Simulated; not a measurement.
**How fast states decay through SrO**

Aim: the decay constants that govern tunnelling through SrO.

Program: an electronic-structure code. Level of theory: PBE DFT, plane waves, PAW files, in the first sound run; inputs show where later runs differ. Results are calculated unless marked as measured.

### Step 1. The starting structure

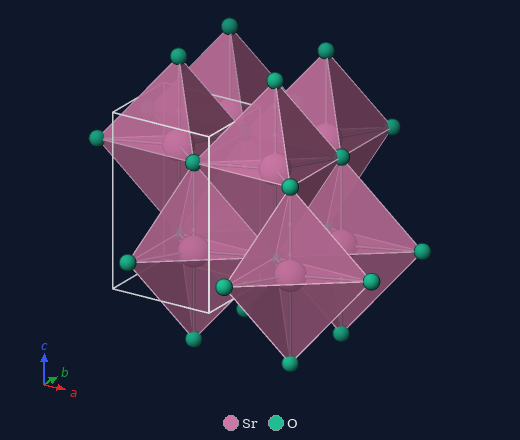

The starting structure, seen slightly off an axis (strontium pink, oxygen teal). 2×2×1 cells are drawn. Some periodic images of atoms are drawn too.

### Step 2. Band edges

The energy window and the wavevectors of the next steps follow from the band edges, so these are searched first, off the mesh as well.

File input.yaml:

```yaml
crystal:
  lattice:
    - [4.2754662656, 0.0, 0.0]
    - [-2.1377331328, 3.702662399, 0.0]
    - [0.0, 0.0, 5.15559499]
  atoms:
    - { symbol: Sr, position: [0.3333333333, 0.6666666667, 0.75] }
    - { symbol: Sr, position: [0.6666666667, 0.3333333333, 0.25] }
    - { symbol: O, position: [0.3333333333, 0.6666666667, 0.25] }
    - { symbol: O, position: [0.6666666667, 0.3333333333, 0.75] }
kpoints:
  mp_grid: { grid: [6, 6, 5] }
  band_path: { path: [VBM, CBM], npoints: 30 }
scf:
  occupations: { method: fixed }
hamiltonian:
  xc: pbe
output:
  eigenvalues: true
```

Command:

```console
$ dft run input.yaml --threads 2 --pin off --max-ram 4096MiB --backend cpu --events-out ev --progress --plain --runs-dir out
```

Numbers of over 12 decimals in the logs are rounded to 6 here.

Log:

```text
Engine: dft, aarch64-unknown-linux-gnu
Pseudopotentials: kind: paw
Pseudopotential: Sr, paw, valence charge 10, recommended cutoff 420 eV (normal), Sr.paw
Pseudopotential: O, paw, valence charge 6, recommended cutoff 420 eV (normal), O.paw
Functional definition: PBE
  parameter kappa = 0.804
  parameter beta = 0.066725
  exchange = pbe_x(kappa = kappa, mu = beta*pi^2/3)
  correlation = pbe_c(beta = beta)
Crystal: 4 atoms, lattice volume = 81.616 Å³
Basis set: ecut = 420 eV, 1607 PW (Γ)
Bands: 20, of which v1, the nominal top of the filled ones, is band 16 counted from 1 (15 counted from 0)
Symmetry: 24 space group operations
Space group: P63/mmc (ITA 194), of the structure as read, at distance tolerance 4.3e-5 Å
k-points: 21 of 180
Non-local potential: Sr, projectors of the file, l = 0: 3, l = 1: 2, l = 2: 2
Non-local potential: O, projectors of the file, l = 0: 2, l = 1: 2, l = 2: 1
PAW form: soft (Blöchl's): semilocal exchange-correlation on the pseudo side does not see the compensation charge
PAW one-centre angular grid: Sr, 110 points (default); XC on 64 Gauss nodes
PAW one-centre angular grid: O, 110 points (default); XC on 64 Gauss nodes
Initial density: superposition of atomic densities (neutral atoms: chi_scale 0, normalization atom), corrected by the library's trained network
Initial wavefunctions: pseudopotential atomic-orbital guess
Functional: x = pbe(κ = 0.804, μ = 0.219515), c = pbe(β = 0.066725)
SCF iter   1: F=—  HF=-8229.052611 eV  |F-HF|=—  |Δ(HF+E_count)|=         —  Δρ=1.04e-3  dr2=9.24e-4  ethr=1.77e-3  ⟨swp⟩=5.8  Hψ=2248  notcnv=0  defer=27
preconditioner: auto → Resta (q_TF=auto, 2.334 Å⁻¹)  ε∞=3.3  [insulator: Δε(μ)=2.654 eV  Ē_g=14.446 eV  n_scr=20 (ndim 8)  ℏωp=21.7 eV  f_vac=0.111  ε∞_Penn≈3.3]
SCF iter   2: F=—  HF=-8229.051849 eV  |F-HF|=—  |Δ(HF+E_count)|=   7.61e-4  Δρ=7.50e-4  dr2=2.83e-4  ethr=2.89e-6  ⟨swp⟩=3.1  Hψ=1122  notcnv=0  defer=41
SCF iter   3: F=—  HF=-8229.051997 eV  |F-HF|=—  |Δ(HF+E_count)|=   1.47e-4  Δρ=3.02e-4  dr2=7.57e-5  ethr=8.84e-7  ⟨swp⟩=2.0  Hψ=581  notcnv=0  defer=40
SCF iter   4: F=—  HF=-8229.052110 eV  |F-HF|=—  |Δ(HF+E_count)|=   1.13e-4  Δρ=1.49e-4  dr2=2.37e-5  ethr=2.37e-7  ⟨swp⟩=2.0  Hψ=566  notcnv=0  defer=35
SCF iter   5: F=—  HF=-8229.052145 eV  |F-HF|=—  |Δ(HF+E_count)|=   3.51e-5  Δρ=5.86e-5  dr2=4.04e-6  ethr=7.41e-8  ⟨swp⟩=2.1  Hψ=605  notcnv=0  defer=37
SCF iter   6: F=-8229.052148 eV  HF=-8229.052148 eV  |F-HF|=7.49e-8  |Δ(HF+E_count)|=   3.12e-6  Δρ=6.91e-6  dr2=5.00e-8  ethr=3.13e-10  ⟨swp⟩=7.2  Hψ=2487  notcnv=0
SCF 1 converged in 6 iterations: F = -8229.052148 eV  dr2 = 5.00e-8
  greatest PAW one-centre occupation: 0.987 electrons in one spin orbital (limit 2), on the Sr atom at site 1 (counted from 0), in its partial waves of l = 0
NSCF: frozen V_eff on 28 k-points
NSCF: frozen V_eff on 28 k-points
[...]
SCF converged after 6 iterations
Free energy (F): -8229.052148 eV
Harris-Foulkes:  -8229.052148 eV  (|F-HF|=7.49e-8)
Internal energy: -8229.052148 eV  (E = F + TS)
E sigma→0 (E₀):  -8229.052148 eV
Fermi energy:    5.985999 eV
--- Per-component energies (eV) ---
  E_band       = -179.012050
  E_kinetic    = 845.042121
  E_local      = -2099.033090  (includes V_loc(G=0)·N_el)
  E_nonlocal   = 500.141624
  E_hartree    = 622.016736
  E_xc         = -498.151048
  E_vxc        = -517.485816  (∫ρ·V_xc dr)
  E_paw        = -5704.653366  (= ΣΔE_a)
  E_vpaw       = -151.711306  (= ΣTr[D̂ρ^β])
  E_aug_tail   = 0.004802  (compensation charges beyond the density's cutoff)
  E_ewald      = -1894.419926
  E_smearing   = -0.000000  (= −TS)
  E_closure    = 0.000000  (closes the sum)
  Σ components = -8229.052148   (vs F -8229.052148, Δ=0.00e0)
--- Band table (eV; the first three rows and the last of 21) ---
  k-point 0: bands = [... 12 lower, 5.1220, 5.1220, 5.6731, 5.9860, 8.6322, 12.1363, 12.1363, 13.1179]
  k-point 1: bands = [... 12 lower, 5.0681, 5.0681, 5.3599, 5.4782, 9.0236, 12.1941, 12.5273, 12.5273]
  k-point 2: bands = [... 12 lower, 4.9078, 4.9078, 4.9629, 4.9629, 9.8255, 10.8974, 13.4310, 13.4310]
  k-point 20: bands = [... 12 lower, 5.1812, 5.1812, 5.5776, 5.6580, 10.1939, 10.4390, 13.1084, 13.8344]
```

It took 7.8 s on 2 threads of Arm Neoverse N1, shared host; peak memory 0.29 GiB.

This step gave:

```yaml
free_energy: -8229.0521 eV
fermi_energy: 5.986 eV
gap_on_the_k_mesh: 2.646 eV
gap_on_path: 2.646 eV, by band count; negative where bands overlap
direct_gap_on_path: 2.646 eV
edge_places_on_path: 0.001473, 0.008544 1/A along the path
```

Electronic bands along the path, in eV, zero at the Fermi level (highest filled level under fixed occupations); v1 is the highest filled band, c1 the lowest empty one:

| point | v4 | v3 | v2 | v1 | c1 | c2 | c3 | c4 |
| --- | --- | --- | --- | --- | --- | --- | --- | --- |
| VBM | -0.86 | -0.86 | -0.31 | 0.00 | 2.65 | 6.15 | 6.15 | 7.13 |
| CBM | -0.86 | -0.86 | -0.31 | 0.00 | 2.65 | 6.15 | 6.15 | 7.13 |

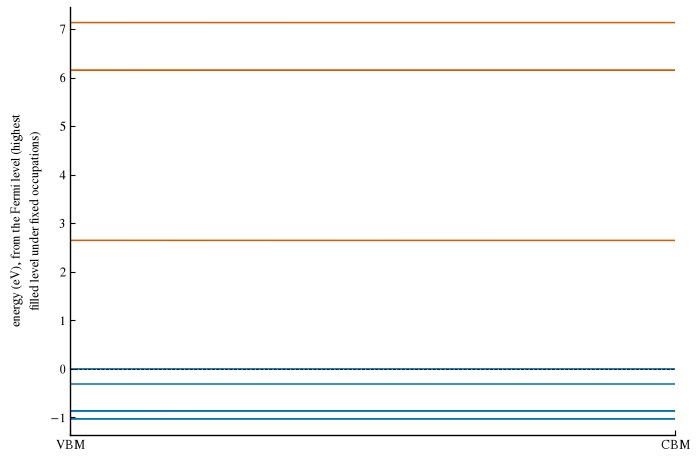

Electronic bands along the path; lines of filled and empty bands in two colours.

The searched edges give 2.65 eV, as on the mesh.

### Step 3. Decaying states in the gap, plane (100), k-mesh 6×5×6

This step: PBE DFT, plane waves, PAW files; complex bands by layer matching along the plane's normal.

The same crystal is laid in a cell whose first two vectors span the (100) plane (indices of the standard conventional cell, whose axes can be ordered otherwise than in the bulk input). At fixed energy and wavevector in the plane the solver finds all kz, real and complex. A few wavevectors are listed, (0, 0) and (0.5, 0) in units of the plane's reciprocal vectors; the slowest state needn't be among them.

File input.yaml:

```yaml
crystal:
  lattice:
    - [4.2754662656, 0.0, 0.0]
    - [0.0, 5.15559499, 0.0]
    - [2.1377331328, 0.0, 3.702662399]
  atoms:
    - { symbol: Sr, position: [0.3333333333, 0.25, 0.3333333333] }
    - { symbol: Sr, position: [0.6666666667, 0.75, 0.6666666667] }
    - { symbol: O, position: [0.3333333333, 0.75, 0.3333333333] }
    - { symbol: O, position: [0.6666666667, 0.25, 0.6666666667] }
kpoints:
  mp_grid: { grid: [6, 5, 6] }
scf:
  occupations: { method: fixed }
hamiltonian:
  xc: pbe
output:
  eigenvalues: true
  transmission:
    leads: [[0, 0]]
    kpoints: [[0.0, 0.0], [0.5, 0.0]]
    e_range: [-1.0, 3.65]
    de: 0.12
```

Log:

```text
[...]
Crystal: 4 atoms, lattice volume = 81.616 Å³
Basis set: ecut = 420 eV, 1607 PW (Γ)
Bands: 20, of which v1, the nominal top of the filled ones, is band 16 counted from 1 (15 counted from 0)
Symmetry: 24 space group operations
[...]
k-points: 21 of 180
[...]
SCF iter   1: F=—  HF=-8229.052519 eV  |F-HF|=—  |Δ(HF+E_count)|=         —  Δρ=1.09e-3  dr2=1.02e-3  ethr=1.77e-3  ⟨swp⟩=6.0  Hψ=2219  notcnv=0  defer=29
[...]
SCF iter   6: F=-8229.052148 eV  HF=-8229.052148 eV  |F-HF|=1.03e-7  |Δ(HF+E_count)|=   2.17e-6  Δρ=6.13e-6  dr2=4.90e-8  ethr=3.13e-10  ⟨swp⟩=6.8  Hψ=2496  notcnv=0
SCF 1 converged in 6 iterations: F = -8229.052148 eV  dr2 = 4.90e-8
[...]
transmission: 8 of 16 steps passed
transmission: 16 of 16 steps passed
SCF converged after 6 iterations
Free energy (F): -8229.052148 eV
[...]
Internal energy: -8229.052148 eV  (E = F + TS)
E sigma→0 (E₀):  -8229.052148 eV
Fermi energy:    5.985941 eV
[...]
--- Band table (eV; the first three rows and the last of 21) ---
  k-point 0: bands = [... 12 lower, 5.1220, 5.1220, 5.6730, 5.9859, 8.6321, 12.1364, 12.1364, 13.1179]
  k-point 1: bands = [... 12 lower, 5.1272, 5.2543, 5.6523, 5.9153, 9.3477, 11.7801, 11.8954, 13.5407]
  k-point 2: bands = [... 12 lower, 5.4740, 5.5472, 5.6240, 5.7671, 10.3833, 11.1655, 11.2819, 12.7000]
  k-point 20: bands = [... 12 lower, 5.1812, 5.1812, 5.5775, 5.6580, 10.1938, 10.4390, 13.1084, 13.8344]
--- Transmission ---
  basis      : 195 plane waves across, 8 finite elements along
  points     : 2, as listed
  energies   : 39 from -1.000000 to 3.560000 eV about the Fermi level, 0.120000 eV apart; the leads are filled to 1.323090 eV, and channels, transmission and decay are at 1.280000 eV
  crystal 0  : Sr2O2, at the sites [0, 0], period 3.7027 Å: whole cells are its period
    offset         : up to 0.0000 Å between an atom of the period and one for which it stands
    channels       : 0.000000e0 a spin
    conductance    : none, the energies end too early or step too widely for 300 K: set another output.transmission.e_range or a lower de, or, where they end at an eighth of basis.ecutwfc, a higher one
    slowest decay  : 0.3154 /Å at (0.0000, 0.0000)
```

The job ended after 59 s (2 threads; peak memory 0.45 GiB).

Numbers from this step:

* level to which the leads are filled: 1.323 eV from the Fermi level
* decay constant at the filling level, zone centre: 0.3154 Å⁻¹
* decay constant at the filling level, slowest listed point: 0.3154 Å⁻¹

K parallel (0, 0); values up to 1.5 1/Å, a degenerate pair printed once or twice; energies at which all values exceed this have no row. The Im kz of the slowest decaying states by energy, zero at the highest filled level on the SCF mesh:

| energy (eV) | decay 1 (Å⁻¹) | decay 2 (Å⁻¹) | decay 3 (Å⁻¹) | decay 4 (Å⁻¹) |
| --- | --- | --- | --- | --- |
| -1.00 | 0.100 | 0.250 | 0.267 | 0.375 |
| -0.64 | 0.288 | 0.394 | 0.454 | 0.653 |
| -0.16 | 0.187 | 0.286 | 0.344 | 0.455 |
| -0.04 | 0.268 | 0.349 | 0.356 | 0.459 |
| 0.20 | 0.355 | 0.365 | 0.409 | 0.450 |
| 0.68 | 0.348 | 0.472 | 0.475 | 0.564 |
| 1.04 | 0.332 | 0.470 | 0.526 | 0.619 |
| 1.52 | 0.294 | 0.459 | 0.573 | 0.636 |
| 1.88 | 0.252 | 0.446 | 0.598 | 0.637 |
| 2.36 | 0.162 | 0.421 | 0.621 | 0.634 |
| 2.72 | 0.396 | 0.623 | 0.628 | 0.633 |
| 3.20 | 0.352 | 0.600 | 0.604 | 0.616 |
| 3.56 | 0.308 | 0.534 | 0.587 | 0.605 |

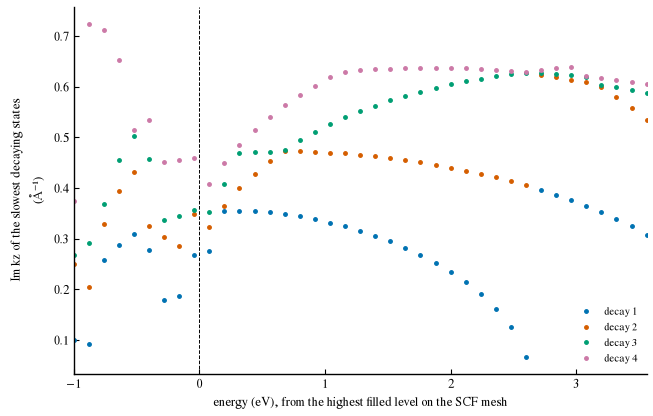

Im kz of the slowest decaying states against energy.

K parallel (0.5, 0); values up to 1.5 1/Å, a degenerate pair printed once or twice; energies at which all values exceed this have no row. The Im kz of the slowest decaying states by energy, zero at the highest filled level on the SCF mesh:

| energy (eV) | decay 1 (Å⁻¹) | decay 2 (Å⁻¹) | decay 3 (Å⁻¹) | decay 4 (Å⁻¹) |
| --- | --- | --- | --- | --- |
| -1.00 | 0.148 | 0.435 | 0.773 | 0.974 |
| -0.64 | 0.327 | 0.359 | 0.651 | 0.922 |
| -0.16 | 0.212 | 0.421 | 0.485 | 0.802 |
| -0.04 | 0.374 | 0.501 | 0.624 | 0.721 |
| 0.20 | 0.507 | 0.569 | 0.706 | 1.11 |
| 0.68 | 0.607 | 0.620 | 0.740 | 1.09 |
| 1.04 | 0.604 | 0.646 | 0.756 | 1.08 |
| 1.52 | 0.581 | 0.620 | 0.780 | 1.06 |
| 1.88 | 0.553 | 0.584 | 0.793 | 1.05 |
| 2.36 | 0.503 | 0.531 | 0.787 | 0.810 |
| 2.72 | 0.455 | 0.486 | 0.775 | 0.815 |
| 3.20 | 0.371 | 0.411 | 0.761 | 0.805 |
| 3.56 | 0.284 | 0.331 | 0.750 | 0.789 |

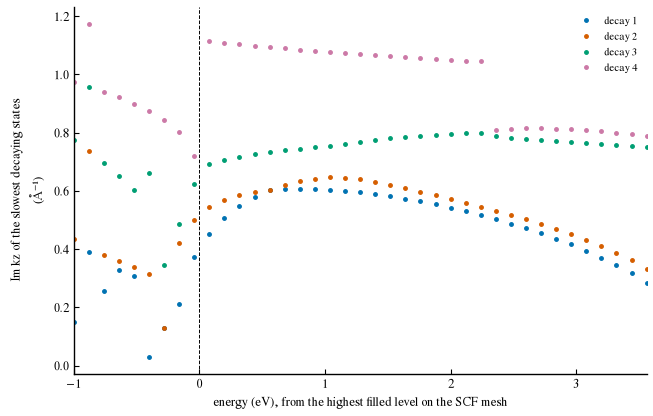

Im kz of the slowest decaying states against energy.

At the listed wavevectors the last open channel is at -0.04 eV and the next at +2.72 eV on the grid. At +1.28 eV, the grid energy nearest the filling level (the middle of the gap on the SCF mesh), the slowest state at the listed wavevectors decays with κ = 0.315 Å⁻¹, its amplitude falling by e over 3.2 Å. Through 1 nm of this crystal that state's transmission falls by exp(−2 × 0.315 Å⁻¹ × 10 Å) = 0.0018.

### Step 4. Decay over the two-dimensional zone

The listed points could miss the slowest state, so one energy near mid-gap is solved on a mesh of 12×8.

input.yaml, as its differences from that of step 3:

```diff
@@ -18,6 +18,2 @@
   eigenvalues: true
-  transmission:
-    leads: [[0, 0]]
-    kpoints: [[0.0, 0.0], [0.5, 0.0]]
-    e_range: [-1.0, 3.65]
-    de: 0.12
+  transmission: { leads: [[0, 0]], kmesh: [12, 8], e_range: [1.32, 1.33], de: 0.05 }
```

Log:

```text
[...]
Crystal: 4 atoms, lattice volume = 81.616 Å³
Basis set: ecut = 420 eV, 1607 PW (Γ)
Bands: 20, of which v1, the nominal top of the filled ones, is band 16 counted from 1 (15 counted from 0)
Symmetry: 24 space group operations
[...]
k-points: 21 of 180
[...]
SCF iter   1: F=—  HF=-8229.052519 eV  |F-HF|=—  |Δ(HF+E_count)|=         —  Δρ=1.09e-3  dr2=1.02e-3  ethr=1.77e-3  ⟨swp⟩=6.0  Hψ=2219  notcnv=0  defer=29
[...]
SCF iter   6: F=-8229.052148 eV  HF=-8229.052148 eV  |F-HF|=1.03e-7  |Δ(HF+E_count)|=   2.17e-6  Δρ=6.13e-6  dr2=4.90e-8  ethr=3.13e-10  ⟨swp⟩=6.8  Hψ=2496  notcnv=0
SCF 1 converged in 6 iterations: F = -8229.052148 eV  dr2 = 4.90e-8
[...]
transmission: 32 of 280 steps passed
transmission: 56 of 280 steps passed
[...]
transmission: 280 of 280 steps passed
SCF converged after 6 iterations
Free energy (F): -8229.052148 eV
[...]
Internal energy: -8229.052148 eV  (E = F + TS)
E sigma→0 (E₀):  -8229.052148 eV
Fermi energy:    5.985941 eV
[...]
--- Band table (eV; the first three rows and the last of 21) ---
  k-point 0: bands = [... 12 lower, 5.1220, 5.1220, 5.6730, 5.9859, 8.6321, 12.1364, 12.1364, 13.1179]
  k-point 1: bands = [... 12 lower, 5.1272, 5.2543, 5.6523, 5.9153, 9.3477, 11.7801, 11.8954, 13.5407]
  k-point 2: bands = [... 12 lower, 5.4740, 5.5472, 5.6240, 5.7671, 10.3833, 11.1655, 11.2819, 12.7000]
  k-point 20: bands = [... 12 lower, 5.1812, 5.1812, 5.5775, 5.6580, 10.1938, 10.4390, 13.1084, 13.8344]
--- Transmission ---
  basis      : 195 plane waves across, 8 finite elements along
  points     : 35, standing for a mesh of 12 x 8
  energies   : 1 from 1.320000 to 1.320000 eV about the Fermi level; the leads are filled to 1.323090 eV, and channels, transmission and decay are at 1.320000 eV
  crystal 0  : Sr2O2, at the sites [0, 0], period 3.7027 Å: whole cells are its period
[...]
channels       : 0.000000e0 a spin
    conductance    : none, crystal 0 has no channel at the energies, or these end too early or step too widely for 300 K: set another output.transmission.e_range or a lower de, or, where they end at an eighth of basis.ecutwfc, a higher one
    slowest decay  : 0.3122 /Å at (0.0000, 0.0000)
```

Run time: 59 s. Hardware: 2 threads; peak memory 0.36 GiB; 87 s of CPU time.

This step gave:

```yaml
least_decay_constant_on_the_mesh: 0.3122 Å⁻¹
```

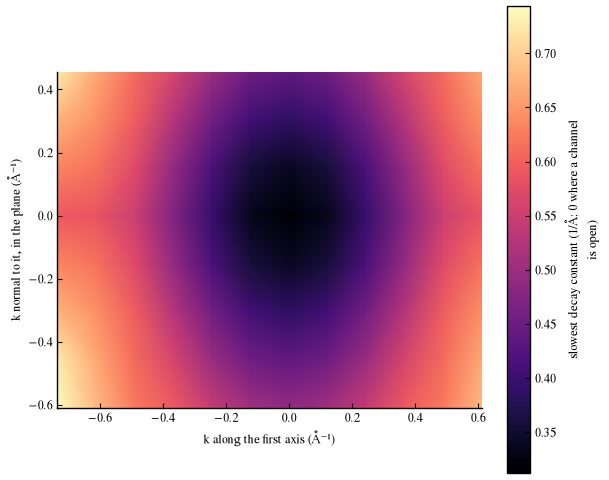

Slowest decay constant (1/Å; 0 where a channel is open) over k1 and k2. At 1.3200 eV from the Fermi level.

The least value on the mesh is 0.312 Å⁻¹ at +1.32 eV. At that energy the listed points give about 0.312 Å⁻¹ by interpolation, so the mesh holds no clearly slower state.

(Continued in part 2 of 3.)

[Logs are printed without paths, hosts, clocks, repeated set-up lines and the standing remarks that a program may print on its own settings, such as how far it seeks lower states.]

[Hosts, paths, dates, database ids (printed as entryN), source tags and the programs' standing remarks are cut or masked in the printed files.]
